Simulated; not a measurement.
**TbRuF3: one candidate of a structure search**

Where does this trial cell of TbRuF3 go when cell and atoms are let free?

Method: DFT PBE, scalar-relativistic, plane waves, PAW; 4f electrons in the core of a trivalent norm-conserving potential.

2 further runs of the same task are left out: 2 that didn't finish.

## Step 1: The system as given

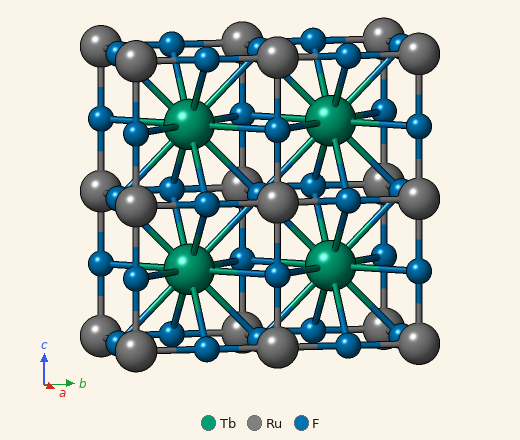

Start, viewed slightly off an axis; terbium teal, ruthenium grey, fluorine blue. 1×2×2 cells are drawn. Atoms on the faces are drawn again on the opposite ones.

As a file:

```cif
data_structure
_symmetry_space_group_name_H-M 'Pm-3m'
_symmetry_Int_Tables_number 221
_cell_length_a 4.1055
_cell_length_b 4.1055
_cell_length_c 4.1055
_cell_angle_alpha 90.000
_cell_angle_beta 90.000
_cell_angle_gamma 90.000
_cell_volume 69.20
loop_
_atom_site_label
_atom_site_type_symbol
_atom_site_symmetry_multiplicity
_atom_site_Wyckoff_symbol
_atom_site_fract_x
_atom_site_fract_y
_atom_site_fract_z
_atom_site_occupancy
Tb1 Tb 1 b 0.50000 0.50000 0.50000 1
Ru1 Ru 1 a 0.00000 0.00000 0.00000 1
F1 F 3 d 0.00000 0.50000 0.00000 1
```

The cell is invented: species swapped into a database cell of KPdF3 (Pm-3m, No. 221), with Tb on the K sites and Ru on the Pd sites. Its size is a rough estimate.

## Step 2: Probe: one point on a coarse mesh

Input file input.yaml:

```yaml
crystal:
  lattice:
    - [4.10554648, 0.0, 0.0]
    - [0.0, 4.10554648, 0.0]
    - [0.0, 0.0, 4.10554648]
  atoms:
    - { symbol: Tb, position: [0.5, 0.5, 0.5] }
    - { symbol: Ru, position: [0.0, 0.0, 0.0], spin: 1.0 }
    - { symbol: F, position: [0.0, 0.5, 0.0] }
    - { symbol: F, position: [0.0, 0.0, 0.5] }
    - { symbol: F, position: [0.5, 0.0, 0.0] }
basis:
  ecutwfc: 690
kpoints:
  mp_grid: { grid: [4, 4, 4] }
hamiltonian:
  xc: pbe
  pseudopotentials:
    kind: paw
    paw: { Tb: "pseudopotentials/pbe/nc/lanthanide_3plus/Tb.nc.paw" }
scf:
  occupations: { method: gaussian, width: 0.1 }
  lower_state_search: "off"
output:
  forces: true
  stress: true
  eigenvalues: true
  populations: true
magnetization:
  spin_polarized: true
```

Launch:

```console
dft run input.yaml --threads 1 --pin off --max-ram 2560MiB --backend cpu --events-out ev --progress --plain --runs-dir out
```

The program printed, cut to the lines that bear on the results:

```text
Warning: RAYON_NUM_THREADS=1 ignored (pool sized by the plan → 1); use --threads N
Tb: read from a norm-conserving record beside PAW files; such a site has no one-centre terms, and under a hybrid no exact exchange with its core (scaled_semilocal), whatever hamiltonian.pseudopotentials.frozen_core_exchange says
[...]
Pseudopotentials: kind: paw
Pseudopotential: Tb, nc, valence charge 11, recommended cutoff 680.284656 eV (normal), <dir>
Pseudopotential: Ru, paw, valence charge 16, recommended cutoff 420 eV (normal), Ru.paw
Pseudopotential: F, paw, valence charge 7, recommended cutoff 420 eV (normal), F.paw
Functional definition: PBE
[...]
Crystal: 5 atoms, lattice volume = 69.201 Å³
Basis set: ecut = 690 eV, 2897 PW (Γ), exchange–correlation on 72×72×72 points (8 copies of the dense FFT grid, shifted against one another)
Bands: 30, of which v1, the nominal top of the filled ones, is band 24 counted from 1 (23 counted from 0)
Symmetry: 48 space group operations
Space group: Pm-3m (ITA 221), of the structure as read, at distance tolerance 4.1e-5 Å
Magnetic group: BNS 221.92 (UNI 1594), of the structure as read, at distance tolerance 4.1e-5 Å
k-points: 10 of 64
[...]
Starting moments: Σ|m| = 1 μB on 1 of 5 sites
[...]
SCF iter   1: F=—  HF=-9472.830164 eV  |F-HF|=—  |Δ(HF+E_count)|=         —  Δρ=1.20e-1 (↑8.61e-2 ↓1.20e-1)  dr2=4.97e1  dr2_m=2.08e-1  M=0.625 μB ∫|m|=0.626 μB  β_m=0.30  ethr=3.10e-3  ⟨swp⟩=6.2  Hψ=2432  notcnv=0
[...]
SCF converged after 19 iterations
Magnetization: 0.3005 μB (24.1503 up, 23.8497 down)
Absolute magnetization: 0.3124 μB (∫|ρ↑−ρ↓|, with the PAW one-centre terms)
Spin contamination: 0.0101 ħ² per cell (⟨S²⟩ above its minimum at these occupations)
Per-site moments (μB) at R_I (Å): [(0.01995050324360507, 1.1975121495498813), (0.1908044503366148, 0.8467689615), (0.0030846028470095273, 0.8467689615), (0.0030846028470095034, 0.8467689615), (0.003084602847009554, 0.8467689615)]
Free energy (F): -9461.406029 eV
[...]
E sigma→0 (E₀):  -9461.399015 eV
Entropy (-TS):   -0.014028 eV (-2.806 meV/atom)
Fermi energy:    13.482599 eV
[...]
--- Forces (eV/Å), atoms counted from 1 ---
  atom   1  Tb     0.00000000    -0.00000000     0.00000000
  atom   2  Ru    -0.00000000    -0.00000000     0.00000000
  atom   3  F      0.00000000    -0.00000000    -0.00000000
  atom   4  F      0.00000000    -0.00000000     0.00000000
  atom   5  F     -0.00000000    -0.00000000    -0.00000000
[...]
--- Stress (GPa, compression-positive) ---
       13.229486       0.000000       0.000000
        0.000000      13.229486       0.000000
        0.000000       0.000000      13.229486
  P = ⅓ Tr σ = 13.2295 GPa (132.295 kbar)
--- Band table (eV; the first three rows and the last of 20) ---
[...]
--- Löwdin populations: 5 sites ---
  site symbol       q [e]    m [muB]
     0     Tb     10.0953     0.0387
     1     Ru     15.4393     0.2472
     2      F      7.4442     0.0037
     3      F      7.4442     0.0037
     4      F      7.4442     0.0037
  spilling = 0.002766 (of n_electrons = 48.000000)
```

Wall time 11 s (1 thread of Arm Neoverse V1, shared host); peak memory 0.39 GiB.

Per atom:

| atom | moment in the atom's sphere (μB) | Löwdin electrons |
| --- | --- | --- |
| Tb1 | 0.02 | 10.10 |
| Ru2 | 0.19 | 15.44 |
| F3 | 0.00 | 7.44 |
| F4 | 0.00 | 7.44 |
| F5 | 0.00 | 7.44 |

The probe gives pressure 13.2 GPa, largest force 0.00 eV/Å, gap on this mesh none (metal). A guess like this is first relaxed loosely on the coarse mesh.

## Step 3: Rough relaxation on the coarse mesh

input.yaml, as its differences from that of step 2:

```diff
@@ -30 +30,6 @@
   spin_polarized: true
+relax:
+  adjacent_minimum: "off"
+  f_tol: 0.04
+  max_steps: 70
+  cell: { stress_tol: 0.4 }
```

Launch:

```console
dft run input.yaml --threads 1 --pin off --max-ram 2560MiB --backend cpu --events-out ev --progress --plain --runs-dir out
```

The program printed:

```text
Warning: RAYON_NUM_THREADS=1 ignored (pool sized by the plan → 1); use --threads N
Tb: read from a norm-conserving record beside PAW files; such a site has no one-centre terms, and under a hybrid no exact exchange with its core (scaled_semilocal), whatever hamiltonian.pseudopotentials.frozen_core_exchange says
Engine: dft, aarch64-unknown-linux-gnu
[... 5 set-up lines as earlier in the session ...]
  parameter kappa = 0.804
  parameter beta = 0.06672455060314922
  exchange = pbe_x(kappa = kappa, mu = beta*pi^2/3)
  correlation = pbe_c(beta = beta)
Crystal: 5 atoms, lattice volume = 69.201 Å³
Basis set: ecut = 690 eV, 2897 PW (Γ), exchange–correlation on 72×72×72 points (8 copies of the dense FFT grid, shifted against one another)
Bands: 30, of which v1, the nominal top of the filled ones, is band 24 counted from 1 (23 counted from 0)
[... 2 set-up lines as earlier in the session ...]
Magnetic group: BNS 221.92 (UNI 1594), of the structure as read, at distance tolerance 4.1e-5 Å
k-points: 10 of 64
Non-local potential: Tb, projectors of the file, l = 0: 2, l = 1: 2, l = 2: 2, l = 3: 1
Non-local potential: Ru, projectors of the file, l = 0: 3, l = 1: 2, l = 2: 2, l = 3: 1
Non-local potential: F, projectors of the file, l = 0: 2, l = 1: 2, l = 2: 1
PAW form: soft (Blöchl's): semilocal exchange-correlation on the pseudo side does not see the compensation charge
PAW one-centre angular grid: Ru, 590 points (default); XC on 64 Gauss nodes
PAW one-centre angular grid: F, 110 points (default); XC on 64 Gauss nodes
Initial density: superposition of atomic densities (chi_scale 0.1, normalization cell, long waves kept (reshape's long-wave potential 0.05 eV rms))
Starting moments: Σ|m| = 1 μB on 1 of 5 sites
Initial wavefunctions: pseudopotential atomic-orbital guess
Functional: x = pbe(κ = 0.804, μ = 0.2195149727645171), c = pbe(β = 0.06672455060314922)
SCF iter   1: F=—  HF=-9472.830164 eV  |F-HF|=—  |Δ(HF+E_count)|=         —  Δρ=1.20e-1 (↑8.61e-2 ↓1.20e-1)  dr2=4.97e1  dr2_m=2.08e-1  M=0.625 μB ∫|m|=0.626 μB  β_m=0.30  ethr=3.10e-3  ⟨swp⟩=6.2  Hψ=2432  notcnv=0
preconditioner: auto → Resta (q_TF=auto, 2.567 Å⁻¹)  ε∞=4.6  [insulator: Δε(μ)=0.343 eV  Ē_g=14.460 eV  σ=0.100 eV  W_gap=0.89  n_scr=18 (ndim 8)  ℏωp=27.5 eV  f_vac=0.000  D(μ)=1.23/eV (n_scr^D=6)  ε∞_Penn≈4.6]
spin=Collinear: Resta preconditioning applied to the charge; magnetization (m = ρ↑ − ρ↓) channel mixes plain (no charge-response kernel on spin).
SCF iter   2: F=—  HF=-9462.549619 eV  |F-HF|=—  |Δ(HF+E_count)|=    1.03e1  Δρ=5.37e-2 (↑3.18e-2 ↓5.37e-2)  dr2=1.11e1  dr2_m=1.30e-1  M=0.409 μB ∫|m|=0.440 μB  β_m=0.30  ethr=3.10e-3  ⟨swp⟩=3.5  Hψ=1690  notcnv=0  defer=24
preconditioner: auto → Kerker (q_TF=auto, 2.567 Å⁻¹)  [metal: Δε(μ)=0.092 eV  Ē_g=14.043 eV  σ=0.100 eV  W_gap=0.43  n_scr=18 (ndim 8)  ℏωp=27.5 eV  f_vac=0.000  D(μ)=3.70/eV (n_scr^D=32)]
spin=Collinear: Kerker preconditioning applied to the charge; magnetization (m = ρ↑ − ρ↓) channel mixes plain (no charge-response kernel on spin).
SCF iter   3: F=—  HF=-9462.653781 eV  |F-HF|=—  |Δ(HF+E_count)|=   1.04e-1  Δρ=7.81e-2 (↑7.81e-2 ↓5.58e-2)  dr2=2.12e1  dr2_m=1.02e-1  M=0.354 μB ∫|m|=0.510 μB  β_m=0.30  ethr=3.10e-3  ⟨swp⟩=3.5  Hψ=1508  notcnv=0  defer=13
SCF iter   4: F=—  HF=-9462.158513 eV  |F-HF|=—  |Δ(HF+E_count)|=   4.95e-1  Δρ=4.19e-2 (↑2.28e-2 ↓4.19e-2)  dr2=6.31e0  dr2_m=1.01e-1  M=0.185 μB ∫|m|=0.205 μB  β_m=0.30  ethr=3.10e-3  ⟨swp⟩=2.9  Hψ=1444  notcnv=0  defer=8
SCF iter   5: F=—  HF=-9461.378636 eV  |F-HF|=—  |Δ(HF+E_count)|=   7.80e-1  Δρ=1.09e-2 (↑1.09e-2 ↓5.62e-3)  dr2=1.45e-1  dr2_m=2.00e-2  M=0.334 μB ∫|m|=0.367 μB  β_m=0.30  ethr=3.10e-3  ⟨swp⟩=3.0  Hψ=1160  notcnv=0  defer=11
SCF iter   6: F=—  HF=-9461.394095 eV  |F-HF|=—  |Δ(HF+E_count)|=   1.55e-2  Δρ=7.34e-3 (↑4.99e-3 ↓7.34e-3)  dr2=5.12e-2  dr2_m=1.73e-2  M=0.271 μB ∫|m|=0.307 μB  β_m=0.30  ethr=3.03e-4  ⟨swp⟩=2.0  Hψ=1066  notcnv=0  defer=15
SCF iter   7: F=—  HF=-9461.429272 eV  |F-HF|=—  |Δ(HF+E_count)|=   3.52e-2  Δρ=1.16e-2 (↑3.01e-3 ↓1.16e-2)  dr2=3.19e-1  dr2_m=1.80e-2  M=0.200 μB ∫|m|=0.243 μB  β_m=0.30  ethr=1.07e-4  ⟨swp⟩=2.1  Hψ=1087  notcnv=0  defer=15
SCF iter   8: F=—  HF=-9461.404635 eV  |F-HF|=—  |Δ(HF+E_count)|=   2.46e-2  Δρ=3.90e-3 (↑1.64e-3 ↓3.90e-3)  dr2=1.13e-2  dr2_m=4.27e-3  M=0.270 μB ∫|m|=0.292 μB  β_m=0.30  ethr=1.07e-4  ⟨swp⟩=2.0  Hψ=806  notcnv=0  defer=15
SCF iter   9: F=—  HF=-9461.406734 eV  |F-HF|=—  |Δ(HF+E_count)|=   2.10e-3  Δρ=2.75e-3 (↑2.75e-3 ↓1.70e-3)  dr2=1.95e-2  dr2_m=1.71e-3  M=0.295 μB ∫|m|=0.311 μB  β_m=1.00  ethr=2.36e-5  ⟨swp⟩=2.0  Hψ=842  notcnv=0  defer=15
SCF iter  10: F=—  HF=-9461.405793 eV  |F-HF|=—  |Δ(HF+E_count)|=   9.41e-4  Δρ=6.92e-4 (↑3.20e-4 ↓6.92e-4)  dr2=4.39e-4  dr2_m=8.55e-5  M=0.291 μB ∫|m|=0.306 μB  β_m=0.30  ethr=2.36e-5  ⟨swp⟩=1.9  Hψ=725  notcnv=0  defer=15
SCF iter  11: F=—  HF=-9461.405979 eV  |F-HF|=—  |Δ(HF+E_count)|=   1.86e-4  Δρ=4.23e-4 (↑2.61e-4 ↓4.23e-4)  dr2=1.01e-4  dr2_m=5.76e-5  M=0.292 μB ∫|m|=0.307 μB  β_m=0.30  ethr=9.14e-7  ⟨swp⟩=2.0  Hψ=1021  notcnv=0  defer=16
Mixer restart at iter 11: flushing history
spin-set hold released at iteration 11 (site moments contracting): the magnetisation degrees of freedom join the quasi-Newton model from the next iteration; the mixer history was flushed
SCF iter  12: F=—  HF=-9461.406047 eV  |F-HF|=—  |Δ(HF+E_count)|=   6.80e-5  Δρ=2.79e-4 (↑2.79e-4 ↓2.76e-4)  dr2=2.13e-5  dr2_m=3.61e-5  M=0.294 μB ∫|m|=0.308 μB  β_m=0.63  ethr=2.11e-7  ⟨swp⟩=2.0  Hψ=720  notcnv=0  defer=16
SCF iter  13: F=—  HF=-9461.405999 eV  |F-HF|=—  |Δ(HF+E_count)|=   4.87e-5  Δρ=2.99e-4 (↑7.56e-5 ↓2.99e-4)  dr2=1.02e-4  dr2_m=1.94e-5  M=0.294 μB ∫|m|=0.308 μB  β_m=0.63  ethr=4.44e-8  ⟨swp⟩=2.7  Hψ=1098  notcnv=0  defer=16
SCF iter  14: F=—  HF=-9461.406013 eV  |F-HF|=—  |Δ(HF+E_count)|=   1.44e-5  Δρ=1.05e-4 (↑6.67e-5 ↓1.05e-4)  dr2=2.23e-6  dr2_m=4.48e-6  M=0.297 μB ∫|m|=0.309 μB  β_m=0.82  ethr=4.44e-8  ⟨swp⟩=2.6  Hψ=891  notcnv=0  defer=16
SCF iter  15: F=—  HF=-9461.406025 eV  |F-HF|=—  |Δ(HF+E_count)|=   1.15e-5  Δρ=8.28e-5 (↑3.68e-5 ↓8.28e-5)  dr2=5.05e-6  dr2_m=1.39e-6  M=0.298 μB ∫|m|=0.310 μB  β_m=0.83  ethr=4.65e-9  ⟨swp⟩=2.9  Hψ=1166  notcnv=0  defer=16
SCF iter  16: F=—  HF=-9461.406028 eV  |F-HF|=—  |Δ(HF+E_count)|=   3.50e-6  Δρ=2.97e-5 (↑1.48e-5 ↓2.97e-5)  dr2=5.49e-7  dr2_m=2.63e-7  M=0.300 μB ∫|m|=0.311 μB  β_m=0.91  ethr=4.65e-9  ⟨swp⟩=3.0  Hψ=1107  notcnv=0  defer=16
iter 17 did not close the SCF: its close was put off for a magnetic moment that had not settled (scf_convergence_deferred on its scf_iter line)
SCF iter  17: F=-9461.406029 eV  HF=-9461.406029 eV  |F-HF|=2.57e-8  |Δ(HF+E_count)|=   1.14e-6  Δρ=6.98e-6 (↑4.46e-6 ↓6.98e-6)  dr2=7.04e-8  dr2_m=7.91e-9  M=0.300 μB ∫|m|=0.312 μB  β_m=0.96  ethr=2.08e-10  ⟨swp⟩=6.1  Hψ=3249  notcnv=0
iter 18 did not close the SCF: its close was put off for a magnetic moment that had not settled (scf_convergence_deferred on its scf_iter line)
SCF iter  18: F=-9461.406029 eV  HF=-9461.406029 eV  |F-HF|=3.14e-9  |Δ(HF+E_count)|=   4.04e-8  Δρ=2.62e-6 (↑2.62e-6 ↓1.58e-6)  dr2=1.48e-8  dr2_m=1.13e-9  M=0.301 μB ∫|m|=0.312 μB  β_m=0.98  ethr=1.47e-10  ⟨swp⟩=2.7  Hψ=2336  notcnv=0
SCF iter  19: F=-9461.406029 eV  HF=-9461.406029 eV  |F-HF|=2.18e-11  |Δ(HF+E_count)|=   1.07e-8  Δρ=4.08e-7 (↑2.89e-7 ↓4.08e-7)  dr2=2.42e-10  dr2_m=4.74e-11  M=0.301 μB ∫|m|=0.312 μB  ethr=3.09e-11  ⟨swp⟩=3.0  Hψ=2212  notcnv=0
SCF 1 converged in 19 iterations: F = -9461.406029 eV  dr2 = 2.42e-10
relax step   1: F+E_penalty+E_count = -9461.40602926 eV  Δ(F+E_penalty+E_count) = +0.000e0 eV  max|allowed force component| = 2.327e-29 eV/Å  Δτ_max = 0.0000 Å  P = +13.229 GPa  Ω = 69.201 Å³  (19 SCF iters, dr2 threshold 1.00e-7 eV, accepted)
[... 25 lines left out ...]
relax step   2: F+E_penalty+E_count = -9461.71678347 eV  Δ(F+E_penalty+E_count) = -3.108e-1 eV  max|allowed force component| = 4.378e-30 eV/Å  Δτ_max = 0.0000 Å  P = +1.342 GPa  Ω = 76.577 Å³  energy of the carried Pulay correction = -6.784e-4 eV  (13 SCF iters, dr2 threshold 5.00e-7 eV, accepted)
[... 23 lines left out ...]
relax step   3: F+E_penalty+E_count = -9461.72126278 eV  Δ(F+E_penalty+E_count) = -4.479e-3 eV  max|allowed force component| = 3.951e-30 eV/Å  Δτ_max = 0.0000 Å  P = +0.237 GPa  Ω = 77.509 Å³  energy of the carried Pulay correction = -7.594e-4 eV  (12 SCF iters, dr2 threshold 5.00e-7 eV, accepted)
[... 17 lines left out ...]
relax step   4: F+E_penalty+E_count = -9461.72265983 eV  Δ(F+E_penalty+E_count) = -1.397e-3 eV  max|allowed force component| = 4.017e-30 eV/Å  Δτ_max = 0.0000 Å  P = +0.270 GPa  Ω = 77.509 Å³  stress off target by 2.70e-1 GPa  SCF on the basis re-selected at this cell (its energy is not comparable with the rows above)  (8 SCF iters)
basis re-selected at this cell: Δ(F+E_penalty+E_count) = -1.397e-3 eV, ΔP = +0.034 GPa vs the last step (what re-selecting the basis moved, of the pressure what is left beyond the Pulay correction that the steps carried, after the strain that the cell walked since its last selection, with what the two solves' SCF thresholds leave and, on support functions, any second-order correction that the steps lacked; it is no measure of the basis error at this ecutwfc). The dense FFT grid was sized anew with the basis: this SCF ran on 40×40×40 points, the steps before it on 36×36×36, so part of this shift can come from that change (see relax.cell in the input reference). This SCF's stress stands 2.70e-1 GPa from its target on what of the cell is left free (relax.cell.stress_tol is 4.00e-1 GPa) and its largest allowed force component is 4.02e-30 eV/Å (relax.f_tol is 4.00e-2 eV/Å): within both
SCF converged after 8 iterations
Magnetization: 0.3232 μB (24.1616 up, 23.8384 down)
Absolute magnetization: 0.3313 μB (∫|ρ↑−ρ↓|, with the PAW one-centre terms)
Spin contamination: 0.0065 ħ² per cell (⟨S²⟩ above its minimum at these occupations)
Per-site moments (μB) at R_I (Å): [(0.04599227735017399, 1.2436355795013512), (0.1663482091001424, 0.8793831515902673), (0.003109114442531507, 0.8793831515902673), (0.0031091144425316364, 0.8793831515902673), (0.003109114442531568, 0.8793831515902673)]
Free energy (F): -9461.722660 eV
Harris-Foulkes:  -9461.722660 eV  (|F-HF|=9.28e-11)
Internal energy: -9461.702104 eV  (E = F + TS)
E sigma→0 (E₀):  -9461.712382 eV
Entropy (-TS):   -0.020556 eV (-4.111 meV/atom)
Fermi energy:    11.520554 eV
--- Per-component energies (eV) ---
  E_band       = -391.505097
  E_kinetic    = 1411.161086
  E_local      = -4459.553900  (includes V_loc(G=0)·N_el)
  E_nonlocal   = 602.226595
  E_hartree    = 1607.296930
  E_xc         = -718.808295
  E_vxc        = -737.360701  (∫ρ·V_xc dr)
  E_paw        = -4064.258697  (= ΣΔE_a)
  E_vpaw       = -422.572599  (= ΣTr[D̂ρ^β])
  E_aug_tail   = 0.000587  (compensation charges beyond the density's cutoff)
  E_ewald      = -3839.766409
  E_smearing   = -0.020556  (= −TS)
  E_closure    = 0.000000  (closes the sum)
  Σ components = -9461.722660   (vs F -9461.722660, Δ=0.00e0)
--- Forces (eV/Å), atoms counted from 1 ---
  atom   1  Tb     0.00000000     0.00000000     0.00000000
  atom   2  Ru     0.00000000     0.00000000     0.00000000
  atom   3  F     -0.00000000     0.00000000    -0.00000000
  atom   4  F     -0.00000000    -0.00000000    -0.00000000
  atom   5  F      0.00000000    -0.00000000     0.00000000
  max |Σ_I F_I| component: 6.21e-30 eV/Å
--- Stress (GPa, compression-positive) ---
        0.270493      -0.000000      -0.000000
       -0.000000       0.270493      -0.000000
       -0.000000      -0.000000       0.270493
  P = ⅓ Tr σ = 0.2705 GPa (2.705 kbar)
--- Band table (eV; the first three rows and the last of 20) ---
  k-point 0 ↑: bands = ["-60.8698", "-37.2139", "-30.9705", "-30.9705", "-30.9705", "-14.4071", "-14.0967", "-14.0967", "-13.7546", "-13.7546", "-13.7546", "3.5562", "3.5562", "3.5562", "4.7066", "4.7066", "4.7066", "4.8566", "4.8566", "4.8566", "9.4998", "9.7459", "9.7459", "9.7459", "10.6477", "10.6477", "11.3741", "11.3741", "13.1697", "13.1697"]
[... 3 lines left out ...]
--- Relaxed structure (3 steps of the walk, 3 accepted, 1 SCFs on fresh bases) ---
  F+E_penalty+E_count = -9461.72265983 eV   max|allowed force component| = 4.017e-30 eV/Å   (the final SCF, on the basis selected at the relaxed cell)
  cell:  # Å, volume = 77.5091 Å³
    - [4.263675886498265, 5.617295671129437e-35, -1.0271626370065257e-33]
    - [5.617295671129437e-35, 4.263675886498265, 0.0]
    - [-1.0271626370065257e-33, 0.0, 4.263675886498265]
  atoms:
    - { symbol: Tb, position: [0.5, 0.5, 0.5] }
    - { symbol: Ru, position: [-3.664878174884132e-36, 2.137845602019184e-36, 3.664878174885242e-37] }
    - { symbol: F, position: [-1.4659512699536294e-36, 0.5, 8.888906303748042e-50] }
    - { symbol: F, position: [-1.2216260582945795e-36, 1.5270325728793696e-37, 0.5] }
    - { symbol: F, position: [0.5, 3.359471660387104e-37, 1.22162605829103e-37] }
--- Löwdin populations: 5 sites ---
  site symbol       q [e]    m [muB]
     0     Tb      9.9910     0.0965
     1     Ru     15.4394     0.2136
     2      F      7.4774     0.0032
     3      F      7.4774     0.0032
     4      F      7.4774     0.0032
  spilling = 0.002864 (of n_electrons = 48.000000)
```

It took 39 s on 1 thread of Arm Neoverse V1, shared host; peak memory 0.43 GiB.

Relaxation path:

| step | energy from step 1 (eV/cell) | largest force component (eV/Å) | pressure (GPa) | volume (Å³) |
| --- | --- | --- | --- | --- |
| 1 | 0.0000 | 0.0000 | 13.23 | 69.20 |
| 2 | -0.3108 | 0.0000 | 1.34 | 76.58 |
| 3 | -0.3152 | 0.0000 | 0.24 | 77.51 |
| 4 | -0.3166 | 0.0000 | 0.27 | 77.51 |

Step 1 is the start. Step 4 repeats the geometry before it on a plane-wave basis chosen anew for that cell, so its energy need not be comparable with the rows above.

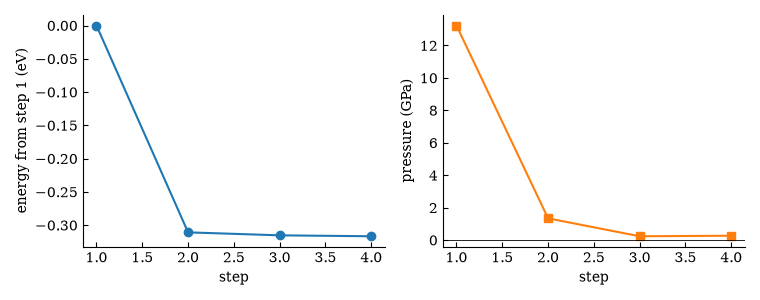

Energy and pressure along the relaxation.

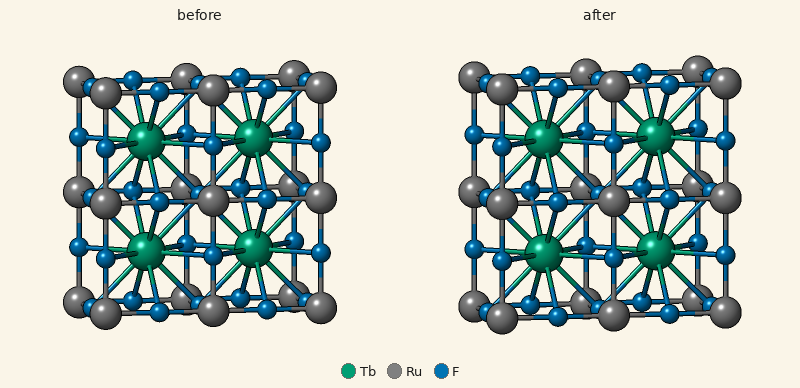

Before and after, at one scale.

|  | before | after | change |
| --- | --- | --- | --- |
| a (Å) | 4.106 | 4.264 | +3.9 % |
| b (Å) | 4.106 | 4.264 | +3.9 % |
| c (Å) | 4.106 | 4.264 | +3.9 % |
| volume (Å³/atom) | 13.84 | 15.50 | +12.0 % |
| shortest distance (Å) | 2.053 | 2.132 | +3.9 % |
| space group (0.01 Å) | Pm-3m | Pm-3m | same |

Forces and stress were held to the start's 48 operations: a distortion of lower symmetry was not tested.

Per atom:

| atom | moment in the atom's sphere (μB) | Löwdin electrons |
| --- | --- | --- |
| Tb1 | 0.05 | 9.99 |
| Ru2 | 0.17 | 15.44 |
| F3 | 0.00 | 7.48 |
| F4 | 0.00 | 7.48 |
| F5 | 0.00 | 7.48 |

(Continued in part 2 of 2.)
